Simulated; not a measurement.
**Mg3Te (I4/mmm): test of the smearing width**

How much does the smearing width move the energy of Mg3Te (I4/mmm)? The task is a test of the smearing width, for Mg3Te (I4/mmm).

Computed with an electronic-structure code through its Python package. Level of theory: DFT PBE, plane waves, PAW.

## (1) The system

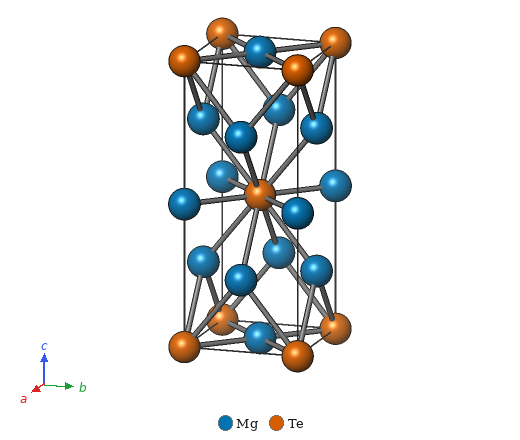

The starting structure, viewed slightly off an axis; magnesium blue, tellurium orange. The cell is the conventional one. Atoms on cell faces are repeated.

The script holds or builds the structure itself.

## (2) Script

Input file smear_mg3te.py:

```python
"""How the energy of Mg3Te depends on the smearing."""

import dft as az


def main() -> None:
    structure = (
        az.Lattice.from_parameters(6.087561, 6.087561, 6.087561, alpha=138.85022, beta=138.85022, gamma=59.60331)
        .atom("Mg", [0.5, 0.5, 0.0])
        .atom("Mg", [0.75, 0.25, 0.5])
        .atom("Mg", [0.25, 0.75, 0.5])
        .atom("Te", [0.0, 0.0, 0.0])
    )

    job = (
        structure.calculation()
        .pseudopotentials("paw")
        .functional("pbe")
        .kpoints(spacing=0.26)
        .stress()
    )

    rows = []
    for value in [0.3, 0.2, 0.1, 0.05]:
        r = job.occupations("fermi_dirac", width=value).run(threads=1).report
        rows.append((value, r["free_energy_ev"] / len(r["lattice"]["sites"]), r["n_iterations"], sum(r["stress_gpa"][i][i] for i in range(3)) / 3, r["n_kpoints"]))

    print("  width (eV)   F/atom (eV)    iterations       P (GPa)      k-points")
    for row in rows:
        print(f"{str(row[0]):>12s}  {row[1]:12.5f}  {row[2]:12d}  {row[3]:12.3f}  {row[4]:12d}")

    # the last row is the reference
    for row in rows[:-1]:
        shift = 1000 * (row[1] - rows[-1][1])
        print(f"{row[0]}: {shift:+.2f} meV/atom" + ("  (within 5 meV)" if abs(shift) < 5 else ""))


if __name__ == "__main__":
    main()
```

## (3) The input behind the calls

The package turns the script's settings into the engine's input (first run):

```yaml
crystal:
  lattice:
    a: 6.087561
    b: 6.087561
    c: 6.087561
    alpha: 138.85022
    beta: 138.85022
    gamma: 59.60331
  atoms:
    - { symbol: Mg, position: [0.5, 0.5, 0.0] }
    - { symbol: Mg, position: [0.75, 0.25, 0.5] }
    - { symbol: Mg, position: [0.25, 0.75, 0.5] }
    - { symbol: Te, position: [0.0, 0.0, 0.0] }
kpoints:
  mp_grid:
    kspacing: 0.26
hamiltonian:
  xc: pbe
  pseudopotentials:
    kind: paw
scf:
  occupations:
    method: fermi_dirac
    width: 0.3
output:
  stress: true
```

## (4) Running it

Run with:

```sh
$ python smear_mg3te.py
```

Log:

```text
DeckWarning: basis.ecutwfc = 420 eV, auto-derived from the records' recommended cutoffs: set by Mg (normal level)
  width (eV)   F/atom (eV)    iterations       P (GPa)      k-points
         0.3   -3188.06934             8         0.523            59
         0.2   -3188.03470             7         0.322            59
         0.1   -3188.01289             7         0.180            59
        0.05   -3188.00706             7         0.120            59
0.3: -62.28 meV/atom
0.2: -27.63 meV/atom
0.1: -5.83 meV/atom
```

(Warnings from the package without file and line.)

It took 28 s on 1 thread of Arm Neoverse V2, shared host; peak memory 0.46 GiB.

## (5) Inputs of later runs

The engine's inputs for the other runs:

Run 2, against run 1:

```diff
@@ -24 +24 @@
-    width: 0.3
+    width: 0.2
```

Run 3, against run 1:

```diff
@@ -24 +24 @@
-    width: 0.3
+    width: 0.1
```

Run 4, against run 1:

```diff
@@ -24 +24 @@
-    width: 0.3
+    width: 0.05
```

## (6) Run by run

The 4 runs, in the order started:

```tsv
run	width (eV)	energy from run 4 (meV/atom)	the same at zero width (meV/atom)	pressure (GPa)	SCF cycles	CPU time (s)
1	0.3	-62.28	-2.42	0.52	8	7.6
2	0.2	-27.63	-1.37	0.32	7	6.8
3	0.1	-5.83	-0.10	0.18	7	6.7
4	0.05	0.00	0.00	0.12	7	6.8
```

Energies are free energies F = E - TS of the smeared occupations. 

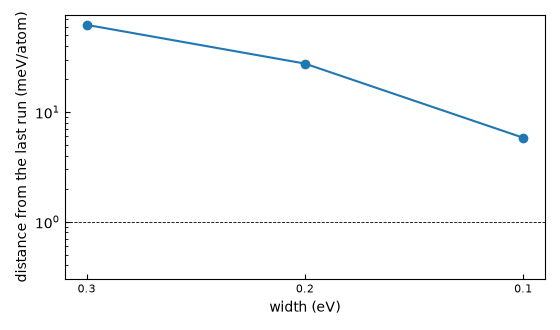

How far each run lies from the last one; the dashed line marks 1 meV/atom.

## (7) Results

| quantity | value |
| --- | --- |
| runs compared | 4 |
| last run but one, from the last | -5.83 meV/atom |
| within 5 meV/atom of the last run from | no earlier run |

In words: Going from 0.05 to 0.3 eV changes F by -62.3 meV an atom. With this scheme F falls roughly as the square of the width; the report's estimate for zero width (energy_sigma0_ev) moves by only -2.4 meV. The pressure moves from 0.12 to 0.52 GPa. A Fermi-Dirac width this large means warm electrons, whose thermal share enters the free energy. The narrowest width needs the finest mesh, so the last row is no converged reference. Pressure is positive in compression. This cell is a computed structure, which may not be the phase found in nature.
